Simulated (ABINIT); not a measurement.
**Positron calculation, with input and output: CaPb$_{3}$ (part 1 of 2)**

System: CaPb$_{3}$ (Pm-3m, 4 atoms in the cell).
Method: Kohn-Sham DFT of a periodic cell, LDA, JTH PAW LDA v2.0, no spin polarisation (ABINIT 10.8.3).

The structure derives from an entry of the Crystallography Open Database.

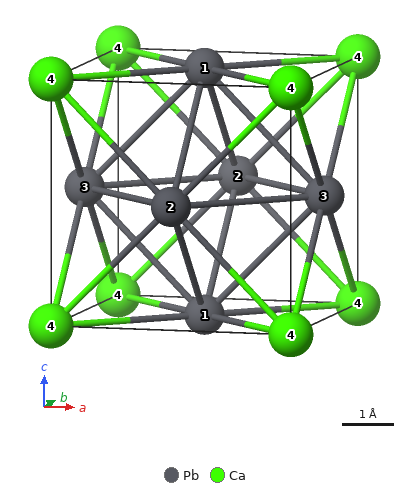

*The input geometry (ball-and-stick view of the cell of the calculation, seen slightly off an axis; atoms are numbered from 1 in the order of the input).*

Near neighbours in the crystal (not all of them lie inside the picture): Pb has 4 Ca at 3.46 Å and 8 Pb at 3.46 Å; Ca has 12 Pb at 3.46 Å.

### Input file
```
# Datasets
ndtset 2

# Pseudopotentials
pp_dirpath "./"
pseudos "Pb.LDA_PW-JTH.xml, Ca.LDA_PW-JTH.xml"

# Structure
acell 3*1.0
rprim
     9.2426504755     0.0000000000     0.0000000000
     0.0000000000     9.2426504755     0.0000000000
     0.0000000000     0.0000000000     9.2426504755
ntypat 2
znucl 82 20
natom 4
typat 1 1 1 2
xred
            1/2            1/2            0.0
            1/2            0.0            1/2
            0.0            1/2            1/2
            0.0            0.0            0.0

# Plane-wave basis
ecut 19.0
pawecutdg 38.0

# Exchange and correlation
ixc 7

# SCF cycle
nstep 80

# Output
iomode 3
prteig 0
prtebands 0
prtwf 0

# Dataset 1: electrons
kptopt1 1
ngkpt1 4 4 4
nshiftk1 1
shiftk1 0.0 0.0 0.0
nband1 32
occopt1 6
tsmear1 0.00734986
tolvrs1 1.0e-10
prtden1 1

# Dataset 2: positron in the electrons' density
positron2 1
ixcpositron2 1
getden2 1
kptopt2 0
nkpt2 1
kpt2 0.0 0.0 0.0
nband2 1
occopt2 2
occ2 1.0
posocc2 1.0
toldfe2 1.0e-7
nline2 10
nnsclo2 2
optforces2 0
optstress2 0
prtden2 0
```

Run as:
```bash
abinit run.abi > log 2>&1
```

### Output
```
.Version 10.8.3 of ABINIT
 DATASET    1 : space group Pm -3 m (#221); Bravais cP (primitive cubic)
================================================================================
 Values of the parameters that define the memory need for DATASET  1.
     intxc =       0    ionmov =       0      iscf =      17    lmnmax =      18
     lnmax =       6     mgfft =      40  mpssoang =       3    mqgrid =    3001
     natom =       4  nloc_mem =       2    nspden =       1   nspinor =       1
    nsppol =       1      nsym =      48    n1xccc =       1    ntypat =       2
    occopt =       6   xclevel =       1
       mpw =        3136          nfft =       64000          nkpt =          10
 PAW method is used; the additional fine FFT grid is defined by:
   mgfftf=        54    nfftf =    157464
================================================================================
================================================================================

 DATASET    2 : space group Pm -3 m (#221); Bravais cP (primitive cubic)
================================================================================
 Values of the parameters that define the memory need for DATASET  2.
     intxc =       0    ionmov =       0      iscf =      17    lmnmax =      18
     lnmax =       6     mgfft =      40  mpssoang =       3    mqgrid =    3001
     natom =       4  nloc_mem =       2    nspden =       1   nspinor =       1
    nsppol =       1      nsym =      48    n1xccc =       1    ntypat =       2
    occopt =       2   xclevel =       1
       mpw =        1560          nfft =       64000          nkpt =           1
 PAW method is used; the additional fine FFT grid is defined by:
   mgfftf=        54    nfftf =    157464
================================================================================
================================================================================

--------------------------------------------------------------------------------
------------- Echo of variables that govern the present computation ------------
--------------------------------------------------------------------------------
 -outvars: echo values of preprocessed input variables --------
            acell      1.0000000000E+00  1.0000000000E+00  1.0000000000E+00 Bohr
              amu      2.07200000E+02  4.00780000E+01
             ecut      1.90000000E+01 Hartree
           getden1          0
           getden2          1
              ixc           7
           jdtset        1    2
           kptopt1          1
           kptopt2          0
         kptrlatt        4    0    0      0    4    0      0    0    4
          kptrlen1     3.69706019E+01
          kptrlen2     3.00000000E+01
            natom           4
            nband1         32
            nband2          1
           ndtset           2
            ngfft          40      40      40
          ngfftdg          54      54      54
             nkpt1         10
             nkpt2          1
            nline1          4
            nline2         10
           nnsclo1          0
           nnsclo2          2
            nstep          80
             nsym          48
           ntypat           2
           occopt1          6
           occopt2          2
        optforces1          2
        optforces2          0
        optstress1          1
        optstress2          0
        pawecutdg      3.80000000E+01 Hartree
         positron1          0
         positron2          1
           prtden1          1
           prtden2          0
        prtebands           0
           prteig           0
            prtwf           0
            rprim      9.2426504755E+00  0.0000000000E+00  0.0000000000E+00
                       0.0000000000E+00  9.2426504755E+00  0.0000000000E+00
                       0.0000000000E+00  0.0000000000E+00  9.2426504755E+00
           shiftk1     0.00000000E+00  0.00000000E+00  0.00000000E+00
           shiftk2     5.00000000E-01  5.00000000E-01  5.00000000E-01
          spgroup         221
           toldfe1     0.00000000E+00 Hartree
           toldfe2     1.00000000E-07 Hartree
           tolvrs1     1.00000000E-10
           tolvrs2     0.00000000E+00
           tsmear1     7.34986000E-03 Hartree
           tsmear2     1.00000000E-02 Hartree
            typat      1  1  1  2
           useylm           1
           xangst      2.4454999983E+00  2.4454999983E+00  0.0000000000E+00
                       2.4454999983E+00  0.0000000000E+00  2.4454999983E+00
                       0.0000000000E+00  2.4454999983E+00  2.4454999983E+00
                       0.0000000000E+00  0.0000000000E+00  0.0000000000E+00
            xcart      4.6213252378E+00  4.6213252378E+00  0.0000000000E+00
                       4.6213252378E+00  0.0000000000E+00  4.6213252378E+00
                       0.0000000000E+00  4.6213252378E+00  4.6213252378E+00
                       0.0000000000E+00  0.0000000000E+00  0.0000000000E+00
             xred      5.0000000000E-01  5.0000000000E-01  0.0000000000E+00
                       5.0000000000E-01  0.0000000000E+00  5.0000000000E-01
                       0.0000000000E+00  5.0000000000E-01  5.0000000000E-01
                       0.0000000000E+00  0.0000000000E+00  0.0000000000E+00
            znucl       82.00000   20.00000

================================================================================

 chkinp: Checking input parameters for consistency, jdtset=   1.

 chkinp: Checking input parameters for consistency, jdtset=   2.

================================================================================
== DATASET  1 ==================================================================

--- !DatasetInfo
iteration_state: {dtset: 1, }
dimensions: {natom: 4, nkpt: 10, mband: 32, nsppol: 1, nspinor: 1, nspden: 1, mpw: 3136, }
cutoff_energies: {ecut:  19.0, pawecutdg:  38.0, }
electrons: {nelect:   5.20000000E+01, charge:   0.00000000E+00, occopt:   6.00000000E+00, tsmear:   7.34986000E-03, }
meta: {optdriver: 0, ionmov: 0, optcell: 0, iscf: 17, paral_kgb: 0, }
...

 Exchange-correlation functional for the present dataset will be:
  LDA: Perdew-Wang 92 LSD fit to Ceperley-Alder data - ixc=7
  J.P.Perdew and Y.Wang, PRB 45, 13244 (1992)

 Real(R)+Recip(G) space primitive vectors, cartesian coordinates (Bohr,Bohr^-1):
 R(1)=  9.2426505  0.0000000  0.0000000  G(1)=  0.1081941  0.0000000  0.0000000
 R(2)=  0.0000000  9.2426505  0.0000000  G(2)=  0.0000000  0.1081941  0.0000000
 R(3)=  0.0000000  0.0000000  9.2426505  G(3)=  0.0000000  0.0000000  0.1081941
 Unit cell volume ucvol=  7.8956809E+02 bohr^3
 Angles (23,13,12)=  9.00000000E+01  9.00000000E+01  9.00000000E+01 degrees

 Coarse grid specifications (used for wave-functions):

 getcut: wavevector=  0.0000  0.0000  0.0000  ngfft=  40  40  40
         ecut(hartree)=     19.000   => boxcut(ratio)=   2.20557

 getcut : COMMENT -
  Note that boxcut > 2.2 ; recall that boxcut=Gcut(box)/Gcut(sphere) = 2
  is sufficient for exact treatment of convolution.
  Such a large boxcut is a waste : you could raise ecut
  e.g. ecut=   23.106634 Hartrees makes boxcut=2

 Fine grid specifications (used for densities):

 getcut: wavevector=  0.0000  0.0000  0.0000  ngfft=  54  54  54
         ecut(hartree)=     38.000   => boxcut(ratio)=   2.10543

--- Pseudopotential description ------------------------------------------------
- pspini: atom type   1  psp file is ./Pb.LDA_PW-JTH.xml
 Pseudopotential format is: paw10
 basis_size (lnmax)=  6 (lmn_size= 18), orbitals=   0   0   1   1   2   2
 Spheres core radius: rc_sph= 2.40264019
 Shapefunction is BESSEL type: shapef(r,l)=aa(1,l)*jl(q(1,l)*r)+aa(2,l)*jl(q(2,l)*r)
 Radius for shape functions =  2.00872932
 Compensation charge density is not taken into account in XC energy/potential

- pspini: atom type   2  psp file is ./Ca.LDA_PW-JTH.xml
 Pseudopotential format is: paw10
 basis_size (lnmax)=  6 (lmn_size= 18), orbitals=   0   0   1   1   2   2
 Spheres core radius: rc_sph= 1.91415326
 Shapefunction is SIN type: shapef(r)=[sin(pi*r/rshp)/(pi*r/rshp)]**2
 Radius for shape functions =  1.70813664
 Compensation charge density is not taken into account in XC energy/potential

   4.28748623E+03                                ecore*ucvol(ha*bohr**3)
--------------------------------------------------------------------------------

================================================================================

--- !BeginCycle
iteration_state: {dtset: 1, }
solver: {iscf: 17, nstep: 80, nline: 4, wfoptalg: 10, }
tolerances: {tolvrs: 1.00E-10, }
...

     iter   Etot(hartree)      deltaE(h)  residm     nres2
 ETOT  1  -217.16904769133    -2.172E+02 2.775E+00 7.090E+00
 ETOT  2  -221.33683366748    -4.168E+00 3.077E-01 4.554E+00
 ETOT  3  -221.34012514098    -3.291E-03 6.016E-02 1.234E+00
 ETOT  4  -221.33730774793     2.817E-03 2.693E-02 2.419E-01
 ETOT  5  -221.33632384941     9.839E-04 3.299E-03 4.480E-03
 ETOT  6  -221.33633857378    -1.472E-05 3.829E-03 1.249E-03
 ETOT  7  -221.33633526355     3.310E-06 1.344E-03 3.439E-05
 ETOT  8  -221.33633557676    -3.132E-07 3.096E-03 2.777E-06
 ETOT  9  -221.33633561870    -4.194E-08 1.243E-03 5.126E-06
 ETOT 10  -221.33633560554     1.316E-08 3.666E-03 2.580E-08
 ETOT 11  -221.33633560649    -9.558E-10 1.523E-03 1.251E-08
 ETOT 12  -221.33633560640     9.385E-11 3.090E-03 8.895E-10
 ETOT 13  -221.33633560641    -6.253E-12 2.040E-03 7.440E-11

 At SCF step   13       nres2   =  7.44E-11 < tolvrs=  1.00E-10 =>converged.

 Cartesian components of stress tensor (hartree/bohr^3)
  sigma(1 1)=  9.17102039E-05  sigma(3 2)=  0.00000000E+00
  sigma(2 2)=  9.17102039E-05  sigma(3 1)=  0.00000000E+00
  sigma(3 3)=  9.17102039E-05  sigma(2 1)=  0.00000000E+00

--- !ResultsGS
iteration_state: {dtset: 1, }
comment   : Summary of ground state results
lattice_vectors:
- [  9.2426505,   0.0000000,   0.0000000, ]
- [  0.0000000,   9.2426505,   0.0000000, ]
- [  0.0000000,   0.0000000,   9.2426505, ]
lattice_lengths: [   9.24265,    9.24265,    9.24265, ]
lattice_angles: [ 90.000,  90.000,  90.000, ] # degrees, (23, 13, 12)
lattice_volume:   7.8956809E+02
convergence: {deltae: -6.253E-12, res2:  7.440E-11, residm:  2.040E-03, diffor: null, }
etotal    :  -2.21336336E+02
entropy   :   0.00000000E+00
fermie    :   2.52072651E-01
cartesian_stress_tensor: # hartree/bohr^3
- [  9.17102039E-05,   0.00000000E+00,   0.00000000E+00, ]
- [  0.00000000E+00,   9.17102039E-05,   0.00000000E+00, ]
- [  0.00000000E+00,   0.00000000E+00,   9.17102039E-05, ]
pressure_GPa:  -2.6982E+00
xred      :
- [  5.0000E-01,   5.0000E-01,   0.0000E+00, Pb]
- [  5.0000E-01,   0.0000E+00,   5.0000E-01, Pb]
- [  0.0000E+00,   5.0000E-01,   5.0000E-01, Pb]
- [  0.0000E+00,   0.0000E+00,   0.0000E+00, Ca]
cartesian_forces: # hartree/bohr
- [ -0.00000000E+00,  -0.00000000E+00,  -0.00000000E+00, ]
- [ -0.00000000E+00,  -0.00000000E+00,  -0.00000000E+00, ]
- [ -0.00000000E+00,  -0.00000000E+00,  -0.00000000E+00, ]
- [ -0.00000000E+00,  -0.00000000E+00,  -0.00000000E+00, ]
force_length_stats: {min:   0.00000000E+00, max:   0.00000000E+00, mean:   0.00000000E+00, }
...

 Integrated electronic density in atomic spheres:
 ------------------------------------------------
 Atom  Sphere_radius  Integrated_density
    1        2.40264         11.43729535
    2        2.40264         11.43729535
    3        2.40264         11.43729535
    4        1.91415          7.41530756

================================================================================

 ----iterations are completed or convergence reached----

 Mean square residual over all n,k,spin=   12.940E-06; max=  20.404E-04
 reduced coordinates (array xred) for    4 atoms
       0.500000000000      0.500000000000      0.000000000000
       0.500000000000      0.000000000000      0.500000000000
       0.000000000000      0.500000000000      0.500000000000
       0.000000000000      0.000000000000      0.000000000000
 rms dE/dt=  0.0000E+00; max dE/dt=  0.0000E+00; dE/dt below (all hartree)
    1       0.000000000000      0.000000000000      0.000000000000
    2       0.000000000000      0.000000000000      0.000000000000
    3       0.000000000000      0.000000000000      0.000000000000
    4       0.000000000000      0.000000000000      0.000000000000

 cartesian coordinates (angstrom) at end:
    1      2.44549999832913     2.44549999832913     0.00000000000000
    2      2.44549999832913     0.00000000000000     2.44549999832913
    3      0.00000000000000     2.44549999832913     2.44549999832913
    4      0.00000000000000     0.00000000000000     0.00000000000000

 cartesian forces (hartree/bohr) at end:
    1     -0.00000000000000    -0.00000000000000    -0.00000000000000
    2     -0.00000000000000    -0.00000000000000    -0.00000000000000
    3     -0.00000000000000    -0.00000000000000    -0.00000000000000
    4     -0.00000000000000    -0.00000000000000    -0.00000000000000
 frms,max,avg= 0.0000000E+00 0.0000000E+00   0.000E+00  0.000E+00  0.000E+00 h/b
```

The ABINIT run behind this (4 atoms in its input) took 35 s of wall time on one thread of Arm Neoverse V2. The host was shared, so the time is rough.
